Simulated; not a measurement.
# ZrO₂: electron bands, by element

ZrO₂ in the cubic space group Fm3̄m, with a = 5.070 Å. A PBEsol calculation by the program (a plane-wave cutoff of 420 eV and 10 × 10 × 10 k-points). The size of the dots shows how much of each state lies on each element, as shares of the weight projected on atoms.

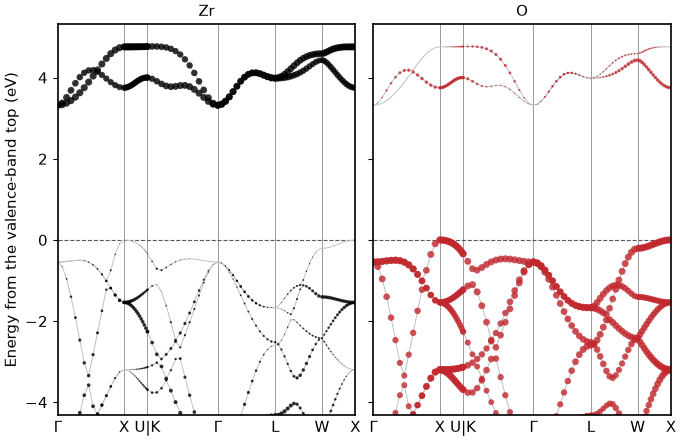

At the valence-band top, at X, nearly all of the weight lies on O. At the conduction-band bottom, at Γ, nearly all of the weight lies on Zr. On the lines shown, the highest filled state is at X, the lowest empty one at Γ. That makes an indirect gap of 3.32 eV. Vertical transitions start at 3.75 eV, at X. Gaps from PBEsol tend to fall short of measured ones, often by a third or more. Pure ZrO₂ takes this form only at high temperature.

Cost of the run (SCF, bands and DOS, PBEsol, ZrO2, 3 atoms, k-mesh 10×10×10, cutoff 420 eV, dense mesh 16×16×16): 3.8 s of wall time on 2 threads of Arm Neoverse V1, shared host.
